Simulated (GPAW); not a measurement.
# X-ray absorption near the Mg K edge of LiMg, by direction of the field

LiMg in the hexagonal space group P6̄m2, a = 3.108 Å and c = 5.025 Å. The nearest neighbours of the Mg atom in question are six Li at 3.09 Å and six Mg at 3.11 Å. GPAW gave the spectrum, with LDA and dipole transitions into the empty bands. One of the 16 atoms of the repeated cell carries a core hole, and the excited electron sits in the lowest empty state. Each line is drawn as a Gaussian of 0.9 eV full width that widens to 3.5 eV at 25 eV.

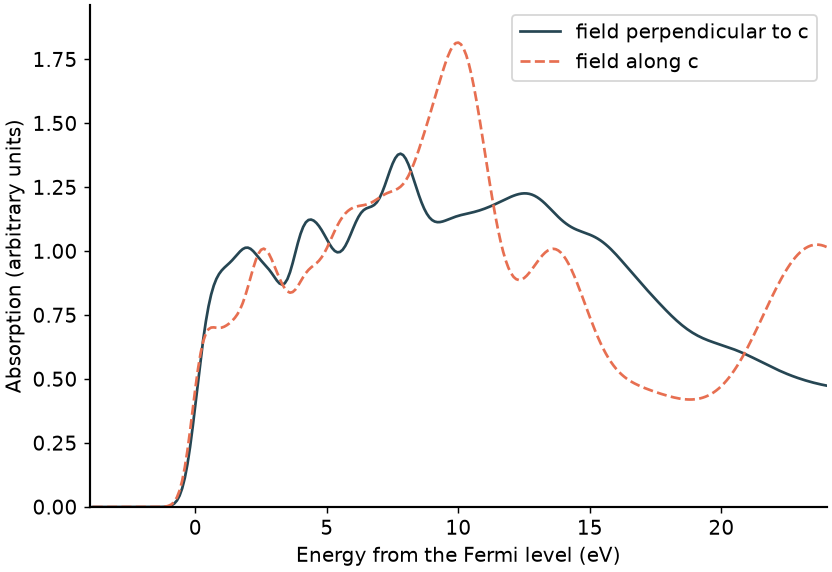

The highest maximum belongs to the field along c, at 10.0 eV; the curve for the field perpendicular to c peaks at 7.8 eV with 76 % of that height. The 1s level is round, so the dependence on direction comes from the empty p states alone. Only 7.4 Å part a hole from its images, so a larger cell could change the shape somewhat. Whether LiMg takes this structure at room conditions isn't tested here.

Unless a measurement is named, the values are calculated.

What the underlying runs cost (GPAW, LDA, LiMg, cutoff 500 eV), all on 4 MPI ranks of Arm Neoverse V2, shared host:

| run | atoms | k-mesh | spectrum's k-mesh | empty bands | core hole | wall time |
| --- | --- | --- | --- | --- | --- | --- |
| SCF | 2 | 9×9×5 | – | – | – | 3.5 s |
| core-level spectrum | 16 | 4×4×4 | 5×5×5 | 202 | XCH | 11 min |
